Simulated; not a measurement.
# V: substituted relatives

Aim: put other elements on the sites of V (V → Bi; V → Al), relax each crystal within the symmetry of the start, and see how size, gap and stability follow.

Computed with an electronic-structure code (DFT PBE, scalar-relativistic, plane waves, PAW, unless a step's input says otherwise).

1 further run of the same task is left out (set aside as unsound or not needed).

### 1 The structure to begin with

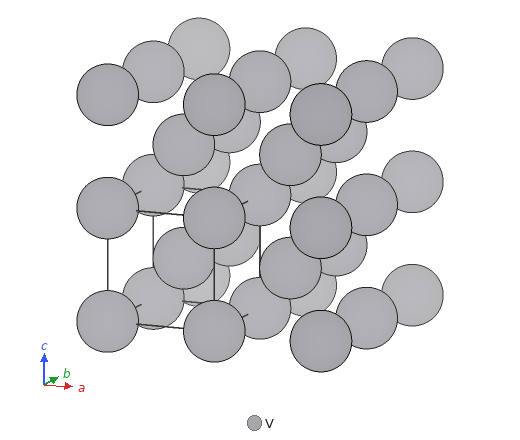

Start, viewed slightly off an axis; vanadium grey. 2×2×2 cells are drawn. Atoms on the faces are drawn again on the opposite ones. The cell drawn here is the conventional one.

Coordinates:

```
CELL_PARAMETERS angstrom
-1.49859 1.49859 1.49859
1.49859 -1.49859 1.49859
1.49859 1.49859 -1.49859
ATOMIC_POSITIONS crystal
V 0.00000 0.00000 0.00000
```

This cell was relaxed beforehand with the same method: volume 13.46 Å³/atom, gap on the mesh none (metal).

### 2 V → Bi: the starting cell

Bi starts from the relaxed positions of V, with all lengths scaled by 0.977, a guess from tabulated radii.

### 3 Probe: one point at the start (Bi)

File input.yaml:

```yaml
crystal:
  lattice:
    - [-1.4648157741, 1.4648157741, 1.4648157741]
    - [1.4648157741, -1.4648157741, 1.4648157741]
    - [1.4648157741, 1.4648157741, -1.4648157741]
  atoms:
    - { symbol: Bi, position: [0.0, 0.0, 0.0] }
basis:
  ecutwfc: 420
kpoints:
  mp_grid: { grid: [8, 8, 8] }
hamiltonian:
  xc: pbe
scf:
  occupations: { method: gaussian, width: 0.1 }
output:
  forces: true
  stress: true
  eigenvalues: true
```

Launch:

```console
dft run input.yaml --threads 1 --pin off --max-ram 2560MiB --backend cpu --events-out ev --progress --plain --runs-dir out
```

Output, cut to the lines that bear on the results:

```text
[...]
SCF converged after 7 iterations
Free energy (F): -12385.980697 eV
[...]
E sigma→0 (E₀):  -12385.976902 eV
Entropy (-TS):   -0.007591 eV (-7.591 meV/atom)
Fermi energy:    35.641741 eV
[...]
--- Forces (eV/Å), atoms counted from 1 ---
  atom   1  Bi    -0.00000000     0.00000000     0.00000000
[...]
--- Stress (GPa, compression-positive) ---
      417.707466      -0.000000      -0.000000
       -0.000000     417.707466      -0.000000
        0.000000      -0.000000     417.707466
  P = ⅓ Tr σ = 417.7075 GPa (4177.075 kbar)
--- Band table (eV; the first three rows and the last of 29) ---
  k-point 0: bands = ["8.6397", "8.6397", "8.6397", "10.2286", "10.2286", "10.3391", "43.0184", "43.0184", "43.0184", "50.8293", "50.8293", "50.8293"]
[...]
```

Wall time 1.2 s (1 thread of Arm Neoverse V1, shared host); peak memory 0.24 GiB.

From the probe: pressure 417.7 GPa, largest force 0.00 eV/Å, gap on this mesh none (metal). With stress or forces this large, a rough relaxation on a coarse mesh goes ahead of the careful one.

### 4 Coarse relaxation (Bi)

Changes to input.yaml since step 3:

```diff
@@ -10,3 +10,3 @@
 kpoints:
-  mp_grid: { grid: [8, 8, 8] }
+  mp_grid: { grid: [10, 10, 10] }
 hamiltonian:
@@ -19 +19,6 @@
   eigenvalues: true
+relax:
+  adjacent_minimum: "off"
+  f_tol: 0.05
+  max_steps: 60
+  cell: { stress_tol: 0.5 }
```

Launch:

```console
dft run input.yaml --threads 1 --pin off --max-ram 2560MiB --backend cpu --events-out ev --progress --plain --runs-dir out
```

Output:

```text
Warning: RAYON_NUM_THREADS=1 ignored (pool sized by the plan → 1); use --threads N
Engine: dft, aarch64-unknown-linux-gnu
Pseudopotentials: kind: paw
Pseudopotential: Bi, paw, valence charge 15, recommended cutoff 420 eV (normal), Bi.paw
Functional definition: PBE
  parameter kappa = 0.804
  parameter beta = 0.06672455060314922
  exchange = pbe_x(kappa = kappa, mu = beta*pi^2/3)
  correlation = pbe_c(beta = beta)
Crystal: 1 atoms, lattice volume = 12.572 Å³
Basis set: ecut = 420 eV, 225 PW (Γ), exchange–correlation on 36×36×36 points (8 copies of the dense FFT grid, shifted against one another)
Bands: 12, of which v1, the nominal top of the filled ones, is band 8 counted from 1 (7 counted from 0)
Symmetry: 48 space group operations
Space group: Im-3m (ITA 229), of the structure as read, at distance tolerance 2.3e-5 Å
k-points: 47 of 1000
Non-local potential: Bi, projectors of the file, l = 0: 2, l = 1: 2, l = 2: 2, l = 3: 2
PAW form: soft (Blöchl's): semilocal exchange-correlation on the pseudo side does not see the compensation charge
PAW one-centre angular grid: Bi, 590 points (default); XC on 64 Gauss nodes
Initial density: superposition of atomic densities (neutral atoms: chi_scale 0, normalization atom), corrected by the library's trained network
Initial wavefunctions: pseudopotential atomic-orbital guess
Functional: x = pbe(κ = 0.804, μ = 0.2195149727645171), c = pbe(β = 0.06672455060314922)
SCF iter   1: F=—  HF=-12385.996023 eV  |F-HF|=—  |Δ(HF+E_count)|=         —  Δρ=2.03e-2  dr2=2.50e-2  ethr=1.77e-3  ⟨swp⟩=6.5  Hψ=3837  notcnv=0
preconditioner: auto → none  [insulator: Δε(μ)=0.347 eV  Ē_g=30.287 eV  σ=0.100 eV  W_gap=0.73  n_scr=0 (ndim 8)  ℏωp=40.6 eV  f_vac=0.000  D(μ)=0.27/eV (n_scr^D=0)  ε∞_Penn≈2.8]
SCF iter   2: F=—  HF=-12385.995387 eV  |F-HF|=—  |Δ(HF+E_count)|=   6.37e-4  Δρ=1.05e-2  dr2=5.90e-3  ethr=1.67e-4  ⟨swp⟩=1.1  Hψ=954  notcnv=0  defer=1
SCF iter   3: F=—  HF=-12385.996067 eV  |F-HF|=—  |Δ(HF+E_count)|=   6.81e-4  Δρ=1.42e-3  dr2=1.94e-4  ethr=3.94e-5  ⟨swp⟩=1.9  Hψ=590  notcnv=0  defer=1
SCF iter   4: F=—  HF=-12385.995983 eV  |F-HF|=—  |Δ(HF+E_count)|=   8.39e-5  Δρ=3.25e-4  dr2=4.40e-6  ethr=1.29e-6  ⟨swp⟩=2.0  Hψ=884  notcnv=0  defer=1
SCF iter   5: F=—  HF=-12385.995985 eV  |F-HF|=—  |Δ(HF+E_count)|=   1.90e-6  Δρ=1.45e-4  dr2=1.36e-6  ethr=2.93e-8  ⟨swp⟩=2.0  Hψ=865  notcnv=0  defer=1
SCF iter   6: F=—  HF=-12385.995985 eV  |F-HF|=—  |Δ(HF+E_count)|=   6.27e-7  Δρ=4.47e-5  dr2=1.34e-7  ethr=9.05e-9  ⟨swp⟩=2.5  Hψ=900  notcnv=0  defer=1
SCF iter   7: F=-12385.995985 eV  HF=-12385.995985 eV  |F-HF|=2.19e-9  |Δ(HF+E_count)|=   6.79e-8  Δρ=5.72e-6  dr2=2.41e-9  ethr=6.67e-10  ⟨swp⟩=7.9  Hψ=2991  notcnv=0
SCF 1 converged in 7 iterations: F = -12385.995985 eV  dr2 = 2.41e-9
relax step   1: F+E_penalty+E_count = -12385.99598458 eV  Δ(F+E_penalty+E_count) = +0.000e0 eV  max|allowed force component| = 0.000e0 eV/Å  Δτ_max = 0.0000 Å  P = +419.390 GPa  Ω = 12.572 Å³  (7 SCF iters, dr2 threshold 1.00e-7 eV, accepted)
Crystal: 1 atoms, lattice volume = 14.502 Å³
Basis set: ecut = 420 eV, 321 PW (Γ), exchange–correlation on 36×36×36 points (8 copies of the dense FFT grid, shifted against one another)
Initial density: handed on by an earlier stage of this run
Initial wavefunctions: those handed on with the density
iter 1 solved again at ethr=5.50e-5 eV; its pass at ethr=3.10e-3 eV (dr2=8.26e-3 eV) is discarded
SCF iter   1: F=—  HF=-12389.939887 eV  |F-HF|=—  |Δ(HF+E_count)|=         —  Δρ=8.20e-3  dr2=8.37e-3  ethr=5.50e-5  ⟨swp⟩=1.2  Hψ=4885  notcnv=0
preconditioner: auto → none  [insulator: Δε(μ)=0.233 eV  Ē_g=29.069 eV  σ=0.100 eV  W_gap=0.84  n_scr=0 (ndim 8)  ℏωp=37.8 eV  f_vac=0.000  D(μ)=0.42/eV (n_scr^D=0)  ε∞_Penn≈2.7]
SCF iter   2: F=—  HF=-12389.933313 eV  |F-HF|=—  |Δ(HF+E_count)|=   6.57e-3  Δρ=3.26e-3  dr2=9.71e-4  ethr=5.50e-5  ⟨swp⟩=3.0  Hψ=983  notcnv=0
SCF iter   3: F=—  HF=-12389.931699 eV  |F-HF|=—  |Δ(HF+E_count)|=   1.61e-3  Δρ=5.43e-4  dr2=3.27e-5  ethr=6.47e-6  ⟨swp⟩=1.8  Hψ=640  notcnv=0
SCF iter   4: F=—  HF=-12389.931688 eV  |F-HF|=—  |Δ(HF+E_count)|=   1.15e-5  Δρ=8.74e-5  dr2=3.46e-7  ethr=2.18e-7  ⟨swp⟩=2.8  Hψ=960  notcnv=0
SCF iter   5: F=-12389.931688 eV  HF=-12389.931688 eV  |F-HF|=2.23e-8  |Δ(HF+E_count)|=   1.13e-9  Δρ=2.08e-5  dr2=2.83e-8  ethr=6.67e-10  ⟨swp⟩=7.0  Hψ=3059  notcnv=0
SCF 2 converged in 5 iterations: F = -12389.931688 eV  dr2 = 2.83e-8
relax step   2: F+E_penalty+E_count = -12389.93168793 eV  Δ(F+E_penalty+E_count) = -3.936e0 eV  max|allowed force component| = 0.000e0 eV/Å  Δτ_max = 0.0000 Å  P = +251.264 GPa  Ω = 14.502 Å³  energy of the carried Pulay correction = -3.257e-3 eV  (5 SCF iters, dr2 threshold 1.00e-7 eV, accepted)
Crystal: 1 atoms, lattice volume = 16.620 Å³
iter 1 solved again at ethr=4.33e-5 eV; its pass at ethr=3.10e-3 eV (dr2=6.50e-3 eV) is discarded
SCF iter   1: F=—  HF=-12392.527712 eV  |F-HF|=—  |Δ(HF+E_count)|=         —  Δρ=6.88e-3  dr2=6.65e-3  ethr=4.33e-5  ⟨swp⟩=1.4  Hψ=4688  notcnv=0
preconditioner: auto → none  [metal: Δε(μ)=0.157 eV  Ē_g=27.965 eV  σ=0.100 eV  W_gap=0.49  n_scr=0 (ndim 8)  ℏωp=35.3 eV  f_vac=0.000  D(μ)=1.22/eV (n_scr^D=12)]
SCF iter   2: F=—  HF=-12392.524105 eV  |F-HF|=—  |Δ(HF+E_count)|=   3.61e-3  Δρ=2.95e-3  dr2=8.01e-4  ethr=4.33e-5  ⟨swp⟩=2.5  Hψ=909  notcnv=0
SCF iter   3: F=—  HF=-12392.523334 eV  |F-HF|=—  |Δ(HF+E_count)|=   7.71e-4  Δρ=5.05e-4  dr2=2.98e-5  ethr=5.34e-6  ⟨swp⟩=1.7  Hψ=617  notcnv=0
SCF iter   4: F=—  HF=-12392.523328 eV  |F-HF|=—  |Δ(HF+E_count)|=   6.75e-6  Δρ=4.76e-5  dr2=1.62e-7  ethr=1.99e-7  ⟨swp⟩=2.8  Hψ=929  notcnv=0
SCF iter   5: F=-12392.523328 eV  HF=-12392.523328 eV  |F-HF|=3.58e-9  |Δ(HF+E_count)|=   3.59e-8  Δρ=5.87e-6  dr2=4.25e-9  ethr=6.67e-10  ⟨swp⟩=6.5  Hψ=3019  notcnv=0
SCF 3 converged in 5 iterations: F = -12392.523328 eV  dr2 = 4.25e-9
relax step   3: F+E_penalty+E_count = -12392.52332765 eV  Δ(F+E_penalty+E_count) = -2.592e0 eV  max|allowed force component| = 0.000e0 eV/Å  Δτ_max = 0.0000 Å  P = +150.962 GPa  Ω = 16.620 Å³  energy of the carried Pulay correction = -6.340e-3 eV  (5 SCF iters, dr2 threshold 1.00e-7 eV, accepted)
[... from here on, the SCF cycles and remarks between the steps are left out ...]
relax step   4: F+E_penalty+E_count = -12394.23134811 eV  Δ(F+E_penalty+E_count) = -1.708e0 eV  max|allowed force component| = 0.000e0 eV/Å  Δτ_max = 0.0000 Å  P = +85.066 GPa  Ω = 18.996 Å³  energy of the carried Pulay correction = -9.317e-3 eV  (5 SCF iters, dr2 threshold 1.00e-7 eV, accepted)
relax step   5: F+E_penalty+E_count = -12395.21190815 eV  Δ(F+E_penalty+E_count) = -9.806e-1 eV  max|allowed force component| = 0.000e0 eV/Å  Δτ_max = 0.0000 Å  P = +39.532 GPa  Ω = 21.589 Å³  energy of the carried Pulay correction = -1.211e-2 eV  (5 SCF iters, dr2 threshold 1.00e-7 eV, accepted)
relax step   6: F+E_penalty+E_count = -12395.56608524 eV  Δ(F+E_penalty+E_count) = -3.542e-1 eV  max|allowed force component| = 0.000e0 eV/Å  Δτ_max = 0.0000 Å  P = +2.036 GPa  Ω = 24.408 Å³  energy of the carried Pulay correction = -1.472e-2 eV  (5 SCF iters, dr2 threshold 1.00e-7 eV, accepted)
relax step   7: F+E_penalty+E_count = -12395.56697207 eV  Δ(F+E_penalty+E_count) = -8.868e-4 eV  max|allowed force component| = 0.000e0 eV/Å  Δτ_max = 0.0000 Å  P = -0.129 GPa  Ω = 24.582 Å³  energy of the carried Pulay correction = -1.487e-2 eV  (4 SCF iters, dr2 threshold 1.00e-7 eV, accepted)
relax step   8: F+E_penalty+E_count = -12396.00687269 eV  Δ(F+E_penalty+E_count) = -4.399e-1 eV  max|allowed force component| = 0.000e0 eV/Å  Δτ_max = 0.0000 Å  P = +24.100 GPa  Ω = 24.582 Å³  stress off target by 2.41e1 GPa  SCF on the basis re-selected at this cell (its energy is not comparable with the rows above)  (7 SCF iters)
relax step   9: F+E_penalty+E_count = -12396.24041451 eV  Δ(F+E_penalty+E_count) = -2.335e-1 eV  max|allowed force component| = 0.000e0 eV/Å  Δτ_max = 0.0000 Å  P = +14.023 GPa  Ω = 26.586 Å³  energy of the carried Pulay correction = -6.545e-4 eV  (5 SCF iters, dr2 threshold 1.00e-7 eV, accepted)
relax step  10: F+E_penalty+E_count = -12396.40864799 eV  Δ(F+E_penalty+E_count) = -1.682e-1 eV  max|allowed force component| = 0.000e0 eV/Å  Δτ_max = 0.0000 Å  P = +3.712 GPa  Ω = 29.816 Å³  energy of the carried Pulay correction = -1.912e-3 eV  (5 SCF iters, dr2 threshold 1.00e-7 eV, accepted)
relax step  11: F+E_penalty+E_count = -12396.42354688 eV  Δ(F+E_penalty+E_count) = -1.490e-2 eV  max|allowed force component| = 0.000e0 eV/Å  Δτ_max = 0.0000 Å  P = -1.354 GPa  Ω = 32.393 Å³  energy of the carried Pulay correction = -3.086e-3 eV  (5 SCF iters, dr2 threshold 1.00e-7 eV, accepted)
relax step  12: F+E_penalty+E_count = -12396.42738985 eV  Δ(F+E_penalty+E_count) = -3.843e-3 eV  max|allowed force component| = 0.000e0 eV/Å  Δτ_max = 0.0000 Å  P = -0.012 GPa  Ω = 31.597 Å³  energy of the carried Pulay correction = -2.708e-3 eV  (4 SCF iters, dr2 threshold 1.00e-7 eV, accepted)
iter 1 solved again at ethr=4.51e-7 eV; its pass at ethr=3.10e-3 eV (dr2=6.77e-5 eV) is discarded
SCF iter   1: F=—  HF=-12396.423646 eV  |F-HF|=—  |Δ(HF+E_count)|=         —  Δρ=2.00e-3  dr2=3.14e-5  ethr=4.51e-7  ⟨swp⟩=3.6  Hψ=4812  notcnv=0
SCF iter   2: F=—  HF=-12396.428507 eV  |F-HF|=—  |Δ(HF+E_count)|=   4.86e-3  Δρ=1.01e-3  dr2=7.76e-6  ethr=2.10e-7  ⟨swp⟩=2.0  Hψ=653  notcnv=0
SCF iter   3: F=—  HF=-12396.430150 eV  |F-HF|=—  |Δ(HF+E_count)|=   1.64e-3  Δρ=1.86e-5  dr2=1.25e-8  ethr=5.17e-8  ⟨swp⟩=1.9  Hψ=649  notcnv=0
SCF iter   4: F=—  HF=-12396.430162 eV  |F-HF|=—  |Δ(HF+E_count)|=   1.21e-5  Δρ=2.18e-6  dr2=3.50e-10  ethr=6.67e-12  ⟨swp⟩=8.0  Hψ=3113  notcnv=0
SCF iter   5: F=-12396.430162 eV  HF=-12396.430162 eV  |F-HF|=1.09e-10  |Δ(HF+E_count)|=  6.78e-10  Δρ=8.00e-7  dr2=7.21e-11  ethr=2.33e-12  ⟨swp⟩=2.0  Hψ=1833  notcnv=0
SCF 13 converged in 5 iterations: F = -12396.430162 eV  dr2 = 7.21e-11
relax step  13: F+E_penalty+E_count = -12396.43016205 eV  Δ(F+E_penalty+E_count) = -2.772e-3 eV  max|allowed force component| = 0.000e0 eV/Å  Δτ_max = 0.0000 Å  P = +0.108 GPa  Ω = 31.597 Å³  stress off target by 1.08e-1 GPa  SCF on the basis re-selected at this cell (its energy is not comparable with the rows above)  (5 SCF iters)
basis re-selected at this cell: Δ(F+E_penalty+E_count) = -2.772e-3 eV, ΔP = +0.120 GPa vs the last step (what re-selecting the basis moved, of the pressure what is left beyond the Pulay correction that the steps carried, after the strain that the cell walked since its last selection, with what the two solves' SCF thresholds leave and, on support functions, any second-order correction that the steps lacked; it is no measure of the basis error at this ecutwfc). This SCF's stress stands 1.08e-1 GPa from its target on what of the cell is left free (relax.cell.stress_tol is 5.00e-1 GPa) and its largest allowed force component is 0.00e0 eV/Å (relax.f_tol is 5.00e-2 eV/Å): within both
SCF converged after 5 iterations
Free energy (F): -12396.430162 eV
Harris-Foulkes:  -12396.430162 eV  (|F-HF|=1.09e-10)
Internal energy: -12396.426799 eV  (E = F + TS)
E sigma→0 (E₀):  -12396.428481 eV
Entropy (-TS):   -0.003363 eV (-3.363 meV/atom)
Fermi energy:    11.518351 eV
--- Per-component energies (eV) ---
  E_band       = -85.513121
  E_kinetic    = 301.833965
  E_local      = -1410.406511  (includes V_loc(G=0)·N_el)
  E_nonlocal   = 559.883422
  E_hartree    = 446.691447
  E_xc         = -151.320321
  E_vxc        = -144.269378  (∫ρ·V_xc dr)
  E_paw        = -10663.007924  (= ΣΔE_a)
  E_vpaw       = -285.936891  (= ΣTr[D̂ρ^β])
  E_aug_tail   = -0.000438  (compensation charges beyond the density's cutoff)
  E_ewald      = -1480.100440
  E_smearing   = -0.003363  (= −TS)
  E_closure    = -0.000000  (closes the sum)
  Σ components = -12396.430162   (vs F -12396.430162, Δ=0.00e0)
--- Forces (eV/Å), atoms counted from 1 ---
  atom   1  Bi     0.00000000     0.00000000    -0.00000000
  max |Σ_I F_I| component: 7.89e-31 eV/Å
--- Stress (GPa, compression-positive) ---
        0.107698       0.000000      -0.000000
        0.000000       0.107698       0.000000
       -0.000000       0.000000       0.107698
  P = ⅓ Tr σ = 0.1077 GPa (1.077 kbar)
--- Band table (eV; the first three rows and the last of 47) ---
  k-point 0: bands = ["-11.5239", "-11.5239", "-11.5239", "-11.4017", "-11.4017", "-1.9001", "16.5187", "16.5187", "16.5187", "20.4612", "21.9604", "21.9604"]
  k-point 1: bands = ["-11.5275", "-11.5177", "-11.5051", "-11.4058", "-11.4024", "-1.7213", "14.8336", "15.9986", "16.3616", "20.4302", "21.1391", "21.7238"]
  k-point 2: bands = ["-11.5368", "-11.5039", "-11.4554", "-11.4146", "-11.4043", "-1.1958", "12.0825", "14.9447", "15.9413", "19.0618", "20.2173", "21.7550"]
  k-point 46: bands = ["-11.5333", "-11.5333", "-11.3410", "-11.3410", "-11.3410", "3.1168", "9.7340", "9.7340", "9.7340", "15.0457", "15.0457", "26.7345"]
--- Relaxed structure (11 steps of the walk, 11 accepted, 2 SCFs on fresh bases) ---
  F+E_penalty+E_count = -12396.43016205 eV   max|allowed force component| = 0.000e0 eV/Å   (the final SCF, on the basis selected at the relaxed cell)
  cell:  # Å, volume = 31.5965 Å³
    - [-1.991558438405774, 1.9915584384057743, 1.9915584384057743]
    - [1.991558438405774, -1.9915584384057743, 1.9915584384057743]
    - [1.991558438405774, 1.9915584384057743, -1.9915584384057743]
  atoms:
    - { symbol: Bi, position: [0.0, 0.0, 0.0] }
```

It took 12 s on 1 thread of Arm Neoverse V1, shared host; peak memory 0.29 GiB.

Relaxation path:

```
step  E - E(step 1) (eV/cell)  largest force component (eV/Å)  pressure (GPa)  volume (Å³)
   1                   0.0000                          0.0000          419.39        12.57
   2                  -3.9357                          0.0000          251.26        14.50
   3                  -6.5273                          0.0000          150.96        16.62
   4                  -8.2354                          0.0000           85.07        19.00
   5                  -9.2159                          0.0000           39.53        21.59
   6                  -9.5701                          0.0000            2.04        24.41
   7                  -9.5710                          0.0000           -0.13        24.58
   8                 -10.0109                          0.0000           24.10        24.58
   9                 -10.2444                          0.0000           14.02        26.59
  10                 -10.4127                          0.0000            3.71        29.82
  11                 -10.4276                          0.0000           -1.35        32.39
  12                 -10.4314                          0.0000           -0.01        31.60
  13                 -10.4342                          0.0000            0.11        31.60
```

Step 1 is the start. Steps 8, 13 each repeat the geometry before them on a plane-wave basis chosen anew, so the energy can jump there without any move.

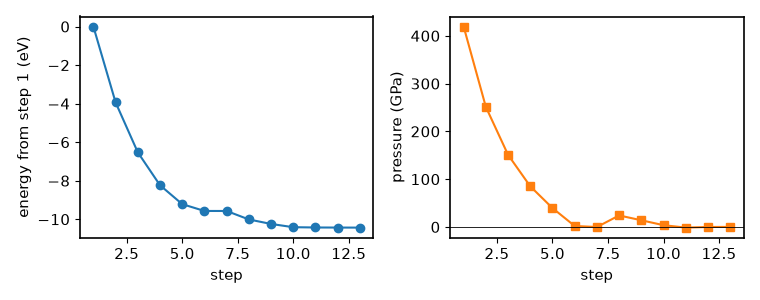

Energy and pressure along the relaxation.

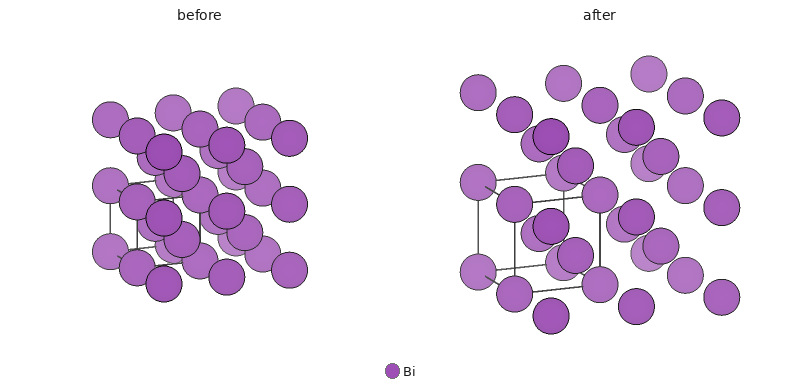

The structure before (left) and after (right) the relaxation, drawn at the same scale.

Lengths and angles in the start's conventional setting:

|  | before | after | change |
| --- | --- | --- | --- |
| a (Å) | 2.930 | 3.983 | +36.0 % |
| b (Å) | 2.930 | 3.983 | +36.0 % |
| c (Å) | 2.930 | 3.983 | +36.0 % |
| volume (Å³/atom) | 12.57 | 31.60 | +151.3 % |
| shortest distance (Å) | 2.537 | 3.449 | +36.0 % |
| space group (0.01 Å) | Im-3m | Im-3m | same |

Forces and stress were held to the start's 48 operations: a distortion of lower symmetry was not tested.

(Part 1 of 4 ends here.)
